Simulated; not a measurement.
**CH₃ClF₂MoO₂: single points with varied inputs**

How do the results and run time of CH₃ClF₂MoO₂ respond when the settings are drawn wide?

The runs use an electronic-structure code, Gaussian basis; the settings change from run to run.

### 1 The molecule

An earlier PBE0-D4 in a triple-zeta def2 set relaxation fixed the geometry. Mo takes a core potential in def2 sets; no spin-orbit term is included.

SMILES `C[O][Mo](=[O])([F])([F])[Cl]`, 10 atoms, charge 0, spin multiplicity 1.

Atoms are counted from 1 here; the program's logs count them from 0.

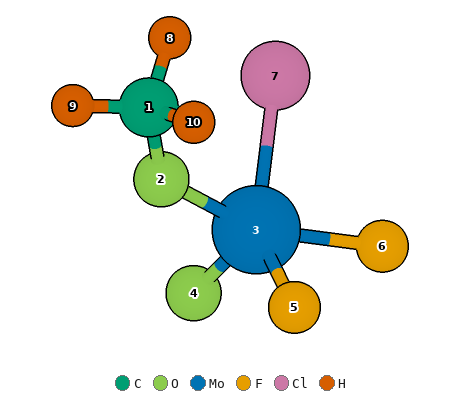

The structure; carbon teal, oxygen green, molybdenum blue, fluorine amber, chlorine pink, hydrogen orange; atoms are numbered from 1 in the order of the file.

As a file:

```
C     0.5545   -1.5922   -0.2981
O    -0.4107   -0.6482    0.0622
Mo   -0.6019    1.1617    0.2196
O    -1.9883    1.2868    1.0980
F    -0.9817    1.2461   -1.5922
F    -0.0864    2.9225   -0.0059
Cl    1.1791    1.0764    1.6714
H     1.4286   -1.4620    0.3510
H     0.1367   -2.5906   -0.1623
H     0.8533   -1.4517   -1.3409
```

### 2 B3LYP/ANO-RCC-VTZP

Set apart from the defaults: charge +1, multiplicity 2, restricted open-shell orbitals, finite nuclei, D3(BJ) dispersion, the search for lower states set to full.

File in.yaml:

```yaml
crystal:
  periodic: [false, false, false]
  atoms:
    - {symbol: C, position_ang: [0.554471, -1.592234, -0.298060]}
    - {symbol: O, position_ang: [-0.410706, -0.648171, 0.062194]}
    - {symbol: Mo, position_ang: [-0.601933, 1.161719, 0.219639]}
    - {symbol: O, position_ang: [-1.988281, 1.286754, 1.098027]}
    - {symbol: F, position_ang: [-0.981714, 1.246094, -1.592235]}
    - {symbol: F, position_ang: [-0.086448, 2.922490, -0.005886]}
    - {symbol: Cl, position_ang: [1.179057, 1.076450, 1.671399]}
    - {symbol: H, position_ang: [1.428563, -1.462020, 0.350984]}
    - {symbol: H, position_ang: [0.136669, -2.590626, -0.162287]}
    - {symbol: H, position_ang: [0.853323, -1.451655, -1.340875]}
basis:
  gaussian: {orbitals: ANO-RCC-VTZP, nuclear_model: gaussian}
total_charge: 1
magnetization: {spin_polarized: false, initial_magnetization: 1}
hamiltonian: {xc: {name: B3LYP}, dispersion: d3bj}
scf: {lower_state_search: full}
```

Launch:

```console
> dft run in.yaml --threads 4 --pin off --events-out ev --progress --plain --max-ram 11315MiB
```

Log:

```text
Functional definition: B3LYP
  name "B3LYP"
  cite "Stephens, Devlin, Chabalowski & Frisch, J. Phys. Chem. 98, 11623 (1994) doi:10.1021/j100096a001"
  cite "Becke, Phys. Rev. A 38, 3098 (1988) doi:10.1103/PhysRevA.38.3098"
  cite "Lee, Yang & Parr, Phys. Rev. B 37, 785 (1988) doi:10.1103/PhysRevB.37.785"
  cite "Vosko, Wilk & Nusair, Can. J. Phys. 58, 1200 (1980) doi:10.1139/p80-159"
  parameter a0 = 0.2
  parameter ax = 0.72
  parameter ac = 0.81
  exchange = (1 - a0 - ax)*slater_x + ax*b88_x + a0*exact_x
  correlation = (1 - ac)*vwn_rpa_c + ac*lyp_c
2313 factors; their error is unknown
mean field evaluation 1: about -133315.8601 eV, gradient 1.3e2 eV
mean field evaluation 2: about -132988.7723 eV, gradient 4.1e2 eV
mean field evaluation 4: about -133332.0373 eV, gradient 8.6e1 eV
mean field evaluation 8: about -133345.0928 eV, gradient 1.5e1 eV
mean field evaluation 16: about -133315.8612 eV, gradient 1.3e2 eV
mean field evaluation 32: about -133346.1490 eV, gradient 2.1e-4 eV
mean field evaluation 64: about -133345.3877 eV, gradient 7.8e0 eV
mean field evaluation 96: about -133333.7554 eV, gradient 1.8e1 eV
mean field evaluation 128: about -133142.1400 eV, gradient 1.6e2 eV
mean field evaluation 160: about -133110.1571 eV, gradient 1.9e2 eV
mean field evaluation 192: about -133132.4841 eV, gradient 1.7e2 eV
mean field evaluation 224: about -133100.4458 eV, gradient 1.9e2 eV
mean field evaluation 256: about -133108.3320 eV, gradient 2.2e2 eV
mean field evaluation 288: about -133345.8918 eV, gradient 2.9e-1 eV
mean field evaluation 320: about -133345.8461 eV, gradient 3.1e0 eV
mean field evaluation 352: about -133297.4120 eV, gradient 1.5e2 eV
mean field evaluation 384: about -133345.8503 eV, gradient 3.3e0 eV
mean field evaluation 416: about -133344.8132 eV, gradient 1.9e1 eV
mean field evaluation 448: about -133346.1490 eV, gradient 2.5e-5 eV
mean field evaluation 480: about -133346.1490 eV, gradient 7.3e-4 eV
mean field evaluation 512: about -133345.8934 eV, gradient 4.7e-2 eV
mean field -133346.14897638 eV, -4900.3805896158 hartree, gradient 9.0e-6 eV, S^2 0.750000; 15 other end points of the search recorded, 0 dependent functions left out
reference -133346.14932867 eV, -4900.3806025622 hartree; 51, 50 occupied and 243, 244 virtual orbitals, 2313 factors
Total energy: -133346.65832422 eV, -4900.3993078037 hartree
Relativity: scalar
```

It took 6.8 min on 4 threads of Arm Neoverse V1, shared host; peak memory 3.1 GiB.

### 3 wB97X/def2-mTZVPP

Options: a grid of angular degree 23.

Edit in.yaml of step 2 so:

```diff
@@ -14,6 +14,3 @@
 basis:
-  gaussian: {orbitals: ANO-RCC-VTZP, nuclear_model: gaussian}
-total_charge: 1
-magnetization: {spin_polarized: false, initial_magnetization: 1}
-hamiltonian: {xc: {name: B3LYP}, dispersion: d3bj}
-scf: {lower_state_search: full}
+  gaussian: {orbitals: def2-mTZVPP, final_grid: {core_spheres: 8, valence_spheres: 7, degree: 23}}
+hamiltonian: {xc: {name: wB97X}}
```

The command is unchanged.

Log:

```text
Functional definition: wB97X
  name "wB97X"
  cite "Chai & Head-Gordon, J. Chem. Phys. 128, 084106 (2008) doi:10.1063/1.2834918"
  cite "Becke, J. Chem. Phys. 107, 8554 (1997) doi:10.1063/1.475007"
  parameter omega = 0.3/bohr
  parameter cx = 0.157706
  parameter cx1 = 0.726479
  parameter cx2 = 1.04760
  parameter cx3 = -5.70635
  parameter cx4 = 13.2794
  parameter css1 = -4.33879
  parameter css2 = 18.2308
  parameter css3 = -31.7430
  parameter css4 = 17.2901
  parameter cos1 = 2.37031
  parameter cos2 = -11.3995
  parameter cos3 = 6.58405
  parameter cos4 = -3.78132
  # The coefficients of nought are those of the uniform gas.
  exchange = spin_sum(e_x_unif_sr(omega)*poly(b97_u_x, 1 - cx, cx1, cx2, cx3, cx4)) + cx*exact_x_sr(omega)
      + exact_x_lr(omega)
  correlation = spin_sum(e_c_pw_same_spin*poly(b97_u_same, 1, css1, css2, css3, css4))
      + integral(e_c_pw_opposite_spin*poly(b97_u_opposite, 1, cos1, cos2, cos3, cos4))
1566 factors; their error is unknown
449 factors; integrals over basis functions are off by at most 1.1e-5 eV
mean field evaluation 1: about -24980.7680 eV, gradient 1.0e2 eV
mean field evaluation 2: about -24863.5001 eV, gradient 2.9e2 eV
mean field evaluation 4: about -24997.6910 eV, gradient 2.2e1 eV
mean field evaluation 8: about -24998.4440 eV, gradient 1.8e-1 eV
mean field evaluation 16: about -24998.5326 eV, gradient 1.7e-3 eV
mean field -24998.53263890 eV, -918.6791298654 hartree, gradient 1.7e-5 eV, S^2 0.000000; 0 other end points of the search recorded, 0 dependent functions left out
reference -24998.53258664 eV, -918.6791279451 hartree; 37, 37 occupied and 153, 153 virtual orbitals, 1566 factors
Total energy: -24998.53258664 eV, -918.6791279451 hartree
```

It took 3.6 s on 4 threads of Arm Neoverse V1, shared host.

### 4 HSE06/STO-3G

Options: coordinates scaled by 0.92, D3(BJ) with three-body dispersion.

File in.yaml:

```yaml
crystal:
  periodic: [false, false, false]
  atoms:
    - {symbol: C, position_ang: [0.510113, -1.464856, -0.274215]}
    - {symbol: O, position_ang: [-0.377849, -0.596317, 0.057218]}
    - {symbol: Mo, position_ang: [-0.553778, 1.068782, 0.202068]}
    - {symbol: O, position_ang: [-1.829218, 1.183813, 1.010184]}
    - {symbol: F, position_ang: [-0.903177, 1.146407, -1.464856]}
    - {symbol: F, position_ang: [-0.079532, 2.688691, -0.005415]}
    - {symbol: Cl, position_ang: [1.084732, 0.990334, 1.537687]}
    - {symbol: H, position_ang: [1.314278, -1.345059, 0.322905]}
    - {symbol: H, position_ang: [0.125735, -2.383376, -0.149304]}
    - {symbol: H, position_ang: [0.785057, -1.335523, -1.233605]}
basis:
  gaussian: {orbitals: STO-3G}
hamiltonian: {xc: {name: HSE06}, dispersion: d3bjatm}
output: {forces: true}
```

Launched as before.

Log:

```text
Functional definition: HSE06
  name "HSE06"
  cite "Heyd, Scuseria & Ernzerhof, J. Chem. Phys. 118, 8207 (2003) doi:10.1063/1.1564060"
  cite "Krukau, Vydrov, Izmaylov & Scuseria, J. Chem. Phys. 125, 224106 (2006) doi:10.1063/1.2404663"
  cite "Heyd & Scuseria, J. Chem. Phys. 120, 7274 (2004) doi:10.1063/1.1668634"
  cite "Ernzerhof & Perdew, J. Chem. Phys. 109, 3313 (1998) doi:10.1063/1.476928"
  cite "Perdew, Burke & Ernzerhof, Phys. Rev. Lett. 77, 3865 (1996) doi:10.1103/PhysRevLett.77.3865"
  parent pbe
  parameter a = 0.25
  parameter omega = 0.11/bohr
  # The whole range is PBE's own exchange, as in plane waves. The composition of these papers is wPBEh.
  exchange = pbe_x - a*pbe_x_sr(omega) + a*exact_x_sr(omega)
  correlation = pbe_c
852 factors; integrals over basis functions are off by at most 2.6e-4 eV
88 factors; integrals over basis functions are off by at most 1.9e-7 eV
mean field evaluation 1: about -129983.2115 eV, gradient 4.7e1 eV
mean field evaluation 2: about -129947.6287 eV, gradient 1.4e2 eV
mean field evaluation 4: about -129988.8140 eV, gradient 7.3e0 eV
mean field evaluation 8: about -129988.9740 eV, gradient 4.9e-1 eV
mean field evaluation 16: about -129988.9747 eV, gradient 1.3e-4 eV
mean field -129988.97469976 eV, -4777.0067105245 hartree, gradient 1.8e-5 eV, S^2 0.000000; 0 other end points of the search recorded, 0 dependent functions left out
the calculation of the forces begins
reference -129988.97472312 eV, -4777.0067113830 hartree; 51, 51 occupied and 13, 13 virtual orbitals, 852 factors
Total energy: -129989.19188454 eV, -4777.0146919180 hartree
Atom 0 at     0.510113    -1.464856    -0.274215 Å, force     1.808195    -2.336424    -0.776749 eV/Å
Atom 1 at    -0.377849    -0.596317     0.057218 Å, force    -5.350847    -1.210025     1.628973 eV/Å
Atom 2 at    -0.553778     1.068782     0.202068 Å, force     6.798882     2.035342    -5.568673 eV/Å
Atom 3 at    -1.829218     1.183813     1.010184 Å, force   -13.297111     1.406232     8.158209 eV/Å
Atom 4 at    -0.903177     1.146407    -1.464856 Å, force    -1.298744     0.150676    -5.237924 eV/Å
Atom 5 at    -0.079532     2.688691    -0.005415 Å, force     1.348906     5.374273    -0.638932 eV/Å
Atom 6 at     1.084732     0.990334     1.537687 Å, force     5.130188    -0.400927     4.197231 eV/Å
Atom 7 at     1.314278    -1.345059     0.322905 Å, force     4.525020     0.206285     2.922209 eV/Å
Atom 8 at     0.125735    -2.383376    -0.149304 Å, force    -1.500784    -5.441222     0.460228 eV/Å
Atom 9 at     0.785057    -1.335523    -1.233605 Å, force     1.836295     0.215790    -5.144571 eV/Å
Dipole moment:    -0.134756    -0.320651    -0.493773 e Å
```

It took 1.9 s on 4 threads of Arm Neoverse V1, shared host.

Largest force 15.664 eV/Å, dipole 2.90 D.

### 5 wB97X/ANO-RCC-VTZP

This run has coordinates scaled by 0.96.

File in.yaml:

```yaml
crystal:
  periodic: [false, false, false]
  atoms:
    - {symbol: C, position_ang: [0.532292, -1.528545, -0.286137]}
    - {symbol: O, position_ang: [-0.394277, -0.622244, 0.059706]}
    - {symbol: Mo, position_ang: [-0.577856, 1.115250, 0.210854]}
    - {symbol: O, position_ang: [-1.908749, 1.235283, 1.054106]}
    - {symbol: F, position_ang: [-0.942446, 1.196250, -1.528545]}
    - {symbol: F, position_ang: [-0.082990, 2.805591, -0.005651]}
    - {symbol: Cl, position_ang: [1.131894, 1.033392, 1.604543]}
    - {symbol: H, position_ang: [1.371420, -1.403539, 0.336944]}
    - {symbol: H, position_ang: [0.131202, -2.487001, -0.155796]}
    - {symbol: H, position_ang: [0.819190, -1.393589, -1.287240]}
basis:
  gaussian: {orbitals: ANO-RCC-VTZP}
hamiltonian: {xc: {name: wB97X}}
```

Launched as before.

Log:

```text
Functional definition: wB97X
  name "wB97X"
  cite "Chai & Head-Gordon, J. Chem. Phys. 128, 084106 (2008) doi:10.1063/1.2834918"
  cite "Becke, J. Chem. Phys. 107, 8554 (1997) doi:10.1063/1.475007"
  parameter omega = 0.3/bohr
  parameter cx = 0.157706
  parameter cx1 = 0.726479
  parameter cx2 = 1.04760
  parameter cx3 = -5.70635
  parameter cx4 = 13.2794
  parameter css1 = -4.33879
  parameter css2 = 18.2308
  parameter css3 = -31.7430
  parameter css4 = 17.2901
  parameter cos1 = 2.37031
  parameter cos2 = -11.3995
  parameter cos3 = 6.58405
  parameter cos4 = -3.78132
  # The coefficients of nought are those of the uniform gas.
  exchange = spin_sum(e_x_unif_sr(omega)*poly(b97_u_x, 1 - cx, cx1, cx2, cx3, cx4)) + cx*exact_x_sr(omega)
      + exact_x_lr(omega)
  correlation = spin_sum(e_c_pw_same_spin*poly(b97_u_same, 1, css1, css2, css3, css4))
      + integral(e_c_pw_opposite_spin*poly(b97_u_opposite, 1, cos1, cos2, cos3, cos4))
2265 factors; their error is unknown
450 factors; integrals over basis functions are off by at most 8.4e-6 eV
mean field evaluation 1: about -133341.6525 eV, gradient 9.7e1 eV
mean field evaluation 2: about -133277.1278 eV, gradient 2.4e2 eV
mean field evaluation 4: about -133355.8302 eV, gradient 1.4e1 eV
mean field evaluation 8: about -133356.1207 eV, gradient 1.4e-1 eV
mean field evaluation 16: about -133356.3143 eV, gradient 9.0e-4 eV
mean field -133356.31425804 eV, -4900.7541568265 hartree, gradient 1.4e-5 eV, S^2 0.000000; 0 other end points of the search recorded, 0 dependent functions left out
reference -133356.31419270 eV, -4900.7541544254 hartree; 51, 51 occupied and 243, 243 virtual orbitals, 2265 factors
Total energy: -133356.31419270 eV, -4900.7541544254 hartree
Relativity: scalar
```

Run time: 38 s. Hardware: 4 threads of Arm Neoverse V1, shared host; peak memory 1.6 GiB.

(Continued in part 2 of 2.)
